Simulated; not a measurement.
# GaN (P6_3mc): Y_Ga, q = +1, part 2 of 2

Wanted: the geometry of Y_Ga at charge +1 in GaN (P6_3mc), and the states that it brings. We take a cell of 72 host atoms with 1 Ga taken out and 1 Y put in.

Plane-wave PAW DFT, r2SCAN; relaxation and single points of a defect supercell at fixed charge in a uniform background.

So far: Starting point; Relaxing the atoms, r2SCAN.

### 2. Relaxing the atoms, r2SCAN (continued)

Level of this step: plane-wave PAW DFT, r2SCAN; relaxation of all atoms of a defect supercell at fixed charge in a uniform background; PAW set soft_1.

The steps of the relaxation:

```
step  energy less that of the first step (eV)  largest force component (eV/Å)
   1                                   0.0000                          6.0155
   2                                  -3.2769                          0.8511
   3                                  -3.8087                          0.2004
   4                                  -3.8092                          0.1565
   5                                  -3.8218                          0.0442
   6                                  -3.8227                          0.0233
   7                                  -3.8228                          0.0109
```

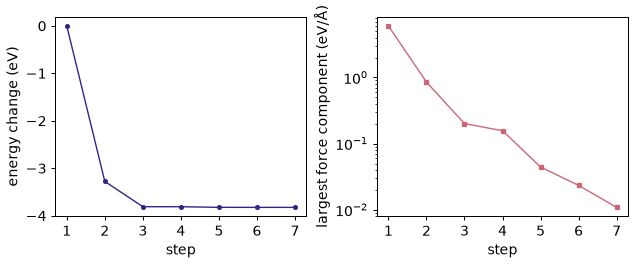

Energy and largest force along the relaxation.

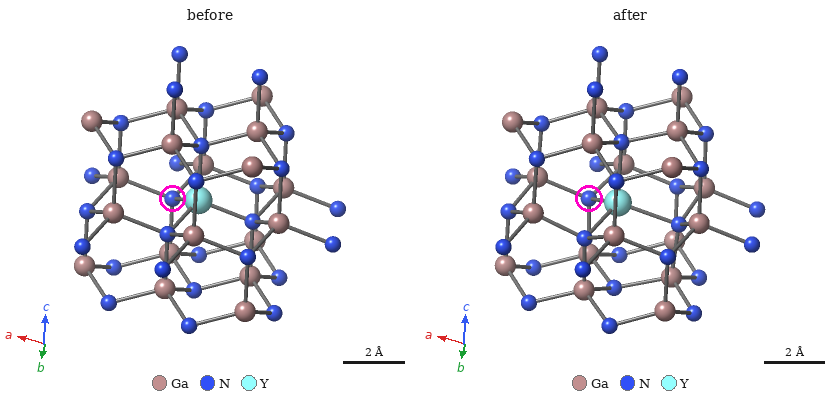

Before and after: the atoms that start within 5 Å of the centre. N35, which moves most, is ringed if it is among them.

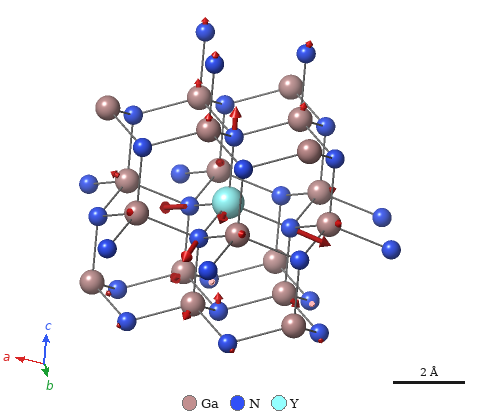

Displacements in the relaxation from the typed sites near the centre, exaggerated, the mean shift taken out; the longest in the cell stands for 0.29 Å.

The atoms that moved most (Å, from the sites as typed, ahead of the random displacement, the mean shift of all atoms taken out):

```
atom      dx      dy      dz  length
 N35   0.241  -0.141  -0.092   0.294
 N11  -0.203  -0.096  -0.080   0.238
 N43  -0.018   0.223  -0.077   0.237
 N40   0.005  -0.001   0.157   0.157
Ga33   0.069  -0.038  -0.063   0.101
 Y34   0.032  -0.019  -0.087   0.095
 Ga9  -0.048  -0.033  -0.048   0.075
Ga41   0.003   0.059  -0.046   0.075
```

The largest force component ends at 0.0109 eV/Å, within the tolerance of 0.02 eV/Å. The energy fell by 3.82 eV, counted from the randomly displaced start.

Neighbours of Y34 at the end:

```
atom  distance (Å)
 N11         2.174
 N43         2.174
 N35         2.178
 N40         2.198
 N36         3.070
Ga33         3.182
 Ga9         3.190
Ga41         3.190
Ga26         3.210
Ga58         3.211
 Ga2         3.224
Ga66         3.228
```

### 3. Single point on the relaxed structure

Defect states can disperse in a cell of this size, so the energy is taken again at a 2×2×2 shifted mesh, on the relaxed structure. This run also reports how far each state near the gap is spread, and the spin density at the nuclei.

The sampling is now a 2×2×2 shifted mesh.

Input file qp1_M1.point/input.yaml:

```yaml
crystal:
  checkpoint: "../qp1_M1.relax.run"
  host: checkpoint
total_charge: 1
basis:
  ecutwfc: 500
  xc_grid: 2
hamiltonian:
  xc: r2scan
  pseudopotentials: { kind: paw, paw: { folder: soft_1 } }
kpoints:
  mp_grid: { grid: [2, 2, 2], shift: [0.5, 0.5, 0.5] }
magnetization:
  spin_polarized: true
  initial_magnetization: 1
  spin_locking: { lock_magnetization: hard }
scf:
  occupations: { method: fermi_dirac, width: 0.01 }
  max_iter: 100
output:
  forces: true
  eigenvalues: true
  charged_corrections:
    epsilon: [5.83, 5.83, 6.02]
    static_epsilon: [10.1, 10.1, 11.19]
    defect_position: [0.444444, 0.555556, 0.499553]
  eigenstates: { localisation: true }
  populations: true
  efg: {}
checkpoint:
  read: "../qp1_M1.relax.run"
  write: "../qp1_M1.point.run"
  compress: false
  write_wavefunctions: false
  write_every: 100000
```

Started as:

```console
> dft run input.yaml --threads 8 --pin off --max-ram 15073MiB --backend cpu --events-out ev --progress --plain --runs-dir out
```

Numbers of over 12 decimals in the logs are rounded to 6 here.

The program printed:

```text
[...]
crystal.checkpoint: the structure is that of <dir>, a `relax` run, at its step 7: its result, under r2scan at a charge of 1 e; 72 atoms read, 0 with a starting moment; crystal.structure_sha256 for this input is
Y: output.efg is read without spin–orbit coupling, which moves field gradients at and beside such atoms by some per cent and up to a factor of two; PAW files take it under magnetization.noncollinear and magnetization.spin_orbit
[...]
Crystal: 72 atoms, lattice volume = 818.845 Å³
Basis set: ecut = 500 eV, 20899 PW (Γ), exchange–correlation on 144×144×160 points (8 copies of the dense FFT grid, shifted against one another)
Bands: 395, of which v1, the nominal top of the filled ones, is band 323 counted from 1 (322 counted from 0)
Symmetry: 1 space group operations
[...]
k-points: 4 of 8 (time reversal used)
[...]
Stability of the state it starts from, as read at its close in the collinear treatment: not read, because the mixer in use, unlike msr1, does not test its closes by its own steps (another_mixer); its run was given moments
Starting moments: Σ|m| = 1 μB on 72 of 72 sites; this step starts from the density that it was given
[...]
SCF iter   1: F=—  HF=-150429.797149 eV  |F-HF|=—  |Δ(HF+E_count)|=         —  Δρ=3.41e-3 (↑1.22e-3 ↓3.41e-3)  dr2=2.45e-1  dr2_τ=2.94e-3  dr2_m=2.52e-2  M=1.000 μB ∫|m|=1.226 μB  β_m=1.20  ethr=3.77e-5  ⟨swp⟩=3.0  Hψ=16178  notcnv=0
[...]
spin=Collinear: Kerker preconditioning applied to the charge; magnetization (m = ρ↑ − ρ↓) channel mixes plain (no charge-response kernel on spin).
SCF iter   2: F=—  HF=-150429.803138 eV  |F-HF|=—  |Δ(HF+E_count)|=   5.99e-3  Δρ=2.25e-3 (↑1.23e-3 ↓2.25e-3)  dr2=2.93e-1  dr2_τ=4.66e-4  dr2_m=2.90e-3  M=1.000 μB ∫|m|=1.217 μB  β_m=1.20  ethr=3.77e-5  ⟨swp⟩=2.0  Hψ=6312  notcnv=0  κ⁻¹=1.0e0(r=1)
[...]
SCF iter  19: F=-150429.787351 eV  HF=-150429.787351 eV  |F-HF|=1.47e-8  |Δ(HF+E_count)|=   2.44e-8  Δρ=9.58e-7 (↑8.67e-7 ↓9.58e-7)  dr2=4.02e-8  dr2_τ=1.83e-10  dr2_m=4.09e-10  M=1.000 μB ∫|m|=1.225 μB  ethr=1.55e-11  ⟨swp⟩=3.0  Hψ=8346  notcnv=0
SCF 1 converged in 19 iterations: F = -150429.787351 eV  dr2 = 4.02e-8
[...]
this state was not tested for a lower state beside it, because the mixer in use, unlike msr1, does not test its closes by its own steps (another_mixer; see scf.mixing.algorithm and scf.lower_state_search)
SCF converged after 19 iterations
Magnetization: 1.0000 μB (323.0000 up, 322.0000 down)
Absolute magnetization: 1.2266 μB (∫|ρ↑−ρ↓|, with the PAW one-centre terms)
[...]
Per-site moments (μB) at R_I (Å): [(0.000413201, 0.799471), (0.00107597, 0.790596), (0.015068, 0.802421), [... 69 left out ...]
Free energy (F): -150429.787351 eV
[...]
Internal energy: -150429.784632 eV  (E = F + TS)
E sigma→0 (E₀):  -150429.785992 eV
Entropy (-TS):   -0.002719 eV (-0.038 meV/atom)
Fermi energy:    9.469440 (↑ 11.170369, ↓ 9.459081) eV
[...]
--- Forces (eV/Å), atoms counted from 1 ---
  atom   1  Ga     0.01407307     0.07518317     0.04350494
  atom   2  Ga     0.00074265     0.06275772    -0.09305021
  [... 8 atoms left out ...]
  atom  11  N      0.10390849    -0.11355058     0.01759235
  [... 22 atoms left out ...]
  atom  34  Y     -0.08883254     0.06454484    -0.08336037
  atom  35  N     -0.06832281     0.05965109    -0.02146586
  atom  36  N     -0.00647303     0.01961226    -0.05335930
  [... 3 atoms left out ...]
  atom  40  N     -0.02125107    -0.00642469     0.15504740
  [... 1 atom left out ...]
  atom  42  Ga     0.13938633     0.06748605    -0.08139357
  atom  43  N      0.15196423    -0.02637406     0.00797986
  [... 1 atom left out ...]
  atom  45  Ga    -0.02260547    -0.02181259    -0.02791075
  [... 20 atoms left out ...]
  atom  66  Ga    -0.09205416    -0.04084730    -0.08448817
  [... 6 atoms left out ...]
  max |Σ_I F_I| component: 1.08e-2 eV/Å
--- PAW observables at the nuclei: V_zz in 10²¹ V/m², potentials from the cell's mean, atoms counted from 1 ---
  [... 2 lines on atoms farther from the defect left out ...]
  atom   2  Ga V_zz =    -1.990351   η = 0.5850   by run symmetry: allowed
            electrostatic potential = -4135.481377 V   contact ρ = 191344.832385 e/Å³   contact ρ_s (e/Å³): all electrons -0.228926, valence -0.226401
  [... 16 lines on atoms farther from the defect left out ...]
  atom  11  N  V_zz =    -4.196424   η = 0.0284   by run symmetry: allowed
[...]
atom  34  Y  V_zz =    -0.726413   η = 0.5368   by run symmetry: allowed
[...]
atom  35  N  V_zz =    -3.596229   η = 0.0653   by run symmetry: allowed
[...]
atom  36  N  V_zz =    -0.266911   η = 0.0457   by run symmetry: allowed
[...]
atom  40  N  V_zz =    -4.804928   η = 0.0291   by run symmetry: allowed
[...]
atom  42  Ga V_zz =    -1.909556   η = 0.2448   by run symmetry: allowed
[...]
atom  43  N  V_zz =    -4.167708   η = 0.0278   by run symmetry: allowed
[...]
atom  45  Ga V_zz =    -1.133144   η = 0.9542   by run symmetry: allowed
[...]
atom  66  Ga V_zz =    -2.014466   η = 0.4941   by run symmetry: allowed
[...]
F Makov-Payne    = n/a  (the rows are of the electrons' constant alone; dft place-levels tells what screens the charge)
[...]
--- Band table (eV; the first three rows and the last of 8) ---
[...]
[... further k-points left out ...]
--- Löwdin populations: 72 sites ---
  site symbol       q [e]    m [muB]
     0     Ga     12.1359    -0.0036
     1     Ga     12.1561    -0.0055
  [... 8 atoms left out ...]
    10      N      5.7869     0.0763
  [... 22 atoms left out ...]
    33      Y      9.9430     0.0227
    34      N      5.7732     0.1343
    35      N      5.7953     0.0528
  [... 3 atoms left out ...]
    39      N      5.8090     0.0116
  [... 1 atom left out ...]
    41     Ga     12.1533    -0.0059
    42      N      5.7864     0.0776
  [... 1 atom left out ...]
    44     Ga     12.1539    -0.0023
  [... 20 atoms left out ...]
    65     Ga     12.1556    -0.0055
  [... 6 atoms left out ...]
  spilling = 0.001738 (of n_electrons = 645.000000)
```

Elapsed: 4.8 min, on 8 threads of Arm Neoverse V2, shared host; peak memory 9.9 GiB.

Under r2SCAN at a 2×2×2 shifted mesh the largest force component on this structure is 0.16 eV/Å, so it isn't at rest in these settings.

From eigenstates.tsv, first k-point; energies on the run's zero. The participation number counts the atoms that a state is spread over, of 72; bands count from 0.

```
spin  band  energy (eV)  occupation  participation  largest share on  share
down   316        8.991        1.00           44.6               N32   0.04
down   317        9.017        1.00           40.6               N11   0.07
down   318        9.081        1.00           37.4               N43   0.08
down   319        9.154        1.00           26.3               N11   0.12
down   320        9.276        1.00           43.3               N35   0.05
down   321        9.319        1.00           41.8               N43   0.06
down   322        9.484        0.07           12.8               N35   0.20
down   323       13.536        0.00           68.6               N19   0.02
down   324       14.203        0.00           49.7               Y34   0.07
down   325       14.317        0.00           59.1               N36   0.03
down   326       14.457        0.00           53.7               Y34   0.07
  up   317        8.953        1.00           40.4               N11   0.06
  up   318        9.039        1.00           41.0               N43   0.05
  up   319        9.085        1.00           33.0               N40   0.08
  up   320        9.192        1.00           27.6               N35   0.10
  up   321        9.274        1.00           46.7               N51   0.04
  up   322        9.322        1.00           38.9               N35   0.06
  up   323       13.503        0.00           68.7               N19   0.02
  up   324       14.181        0.00           50.2               Y34   0.06
  up   325       14.289        0.00           59.3               N36   0.03
  up   326       14.440        0.00           52.5               Y34   0.08
  up   327       14.538        0.00           47.6               Y34   0.08
```

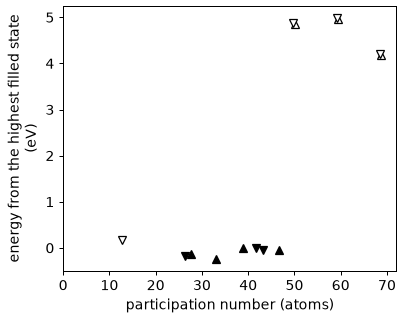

States next to the filling edge at the first k-point: energy against spread. Filled marks are occupied, open marks empty; triangles up and down are the spins.

Löwdin populations of the atoms near the centre, and their excess over far atoms of the same element, which can also hold differences between inequivalent host sites (the log counts sites from 0):

```
atom  distance from the centre (Å)  electrons  excess
 Y34                          0.09      9.943       -
 N40                          2.11      5.809   0.002
 N43                          2.18      5.786  -0.020
 N11                          2.18      5.787  -0.020
 N35                          2.24      5.773  -0.033
 N36                          3.16      5.795  -0.011
Ga66                          3.22     12.156   0.020
Ga42                          3.22     12.153   0.018
```

The largest moments in the atoms' spheres: N35 0.10, N43 0.06, N11 0.06, N27 0.06, N59 0.05, N36 0.04 μB.

Contact couplings A = (2/3) μ0 ge μB gN μN ρs / (2S h), for each element's most abundant magnetic isotope:

```
atom  isotope  distance from the centre (Å)  contact spin density (e/Å³)  A (MHz)
Ga33     69Ga                          3.28                       -0.346    -55.1
Ga26     69Ga                          3.24                       -0.325    -51.8
Ga58     69Ga                          3.24                       -0.320    -51.0
Ga42     69Ga                          3.22                       -0.270    -43.1
Ga10     69Ga                          3.23                       -0.263    -42.0
Ga41     69Ga                          3.25                       -0.262    -41.8
 Ga9     69Ga                          3.25                       -0.260    -41.5
Ga50     69Ga                          5.51                       -0.252    -40.1
Ga66     69Ga                          3.22                       -0.230    -36.7
 Ga2     69Ga                          3.23                       -0.229    -36.5
```

From the caveats of place-levels on the r2SCAN run of this state at a 2×2×2 shifted mesh, each cut to its opening words:

- charge +1 (1 μB): it parts from the run at its places by a charge that spreads by about 2.3 Å along one vector (1.4 Å or more is wide), by its potential at epsilon [5.83, 5.83, [...]
- charge +1 (1 μB): a band-filling correction moves a carrier to the host's band edge, which changes its energy by -0.270 eV
- charge +1 (1 μB): the host's ions (past the first shell or, of a walk that freed a part, those that it held) aren't shown at rest: they stand up to 0.104 Å off their sites, 2.15 [...]
- charge +1 (1 μB): its displacements don't fall off away from the defect: farther atoms stand 0.015 Å off the host's places
- charge +1 (1 μB): flagged: stability check not made

### 4. What came out

```
charge                                                                 : +1
total moment                                                           : 1.00 μB, locked in the input
energy gained in the first finished relaxation of this state as set up : 3.82 eV, from the randomly displaced start
largest displacement from the ideal sites                              : 0.29 Å
neighbours of Y34                                                      : N 2.17, N 2.17, N 2.18, N 2.20, N 3.07, Ga 3.18, Ga 3.19, Ga 3.19, Ga 3.21, Ga 3.21, Ga 3.22, Ga 3.23 Å
move of Y34 off its site                                               : 0.09 Å
states at the filling edge                                             : filled in part
largest moment in an atom's sphere                                     : 0.10 μB on N35
```

What this shows: At charge +1 the cell relaxes by 3.82 eV from its start (a figure that depends in part on that start) in its first finished relaxation; after the last one (r2SCAN) atoms stand up to 0.29 Å from the ideal sites. place-levels (r2SCAN) holds charge +1 at 1 μB, and puts (+1/0) at -0.05 eV (with band filling) above the valence top, with a gap of 2.35 eV. The energy fell by 3.823 eV from the randomly displaced start; against the sites as typed, N35 ends farthest off, by 0.29 Å, once the mean shift is taken out. Against a neutral run at the same places, place-levels reads the difference in charge as wide (2.31 Å where it is widest against the cell, wide from 1.43 Å); the carrier so read can be that of either run. Under r2SCAN at a 2×2×2 shifted mesh, some levels at the filling edge are filled in part, under a smearing of 0.01 eV. Under r2SCAN at a 2×2×2 shifted mesh, the place-levels run that reads this state adds a band-filling term of -0.27 eV, which it does where it finds carriers beyond a band edge of the host. Under r2SCAN the spin or a carrier reads as spread out; as far as it is, those hyperfine couplings shrink as the cell grows and aren't those of a centre alone. Limits: r2SCAN makes the gap too small and tends to spread out bound carriers; force components of up to 0.16 eV/Å remain in a run at the final settings.

[Logs are printed without paths, hosts, clocks, repeated set-up lines and the standing remarks that a program may print on its own settings, such as how far it seeks lower states.]

[Hosts, paths, dates, database ids (printed as entryN), source tags and the programs' standing remarks are cut or masked in the printed files.]

[A defect's name tells the site on which it was built; relaxed atoms can leave that site.]

[For some hosts the program warned that the k-mesh of the response run may be too coarse for force constants and the static dielectric constant; such warnings are not shown here.]
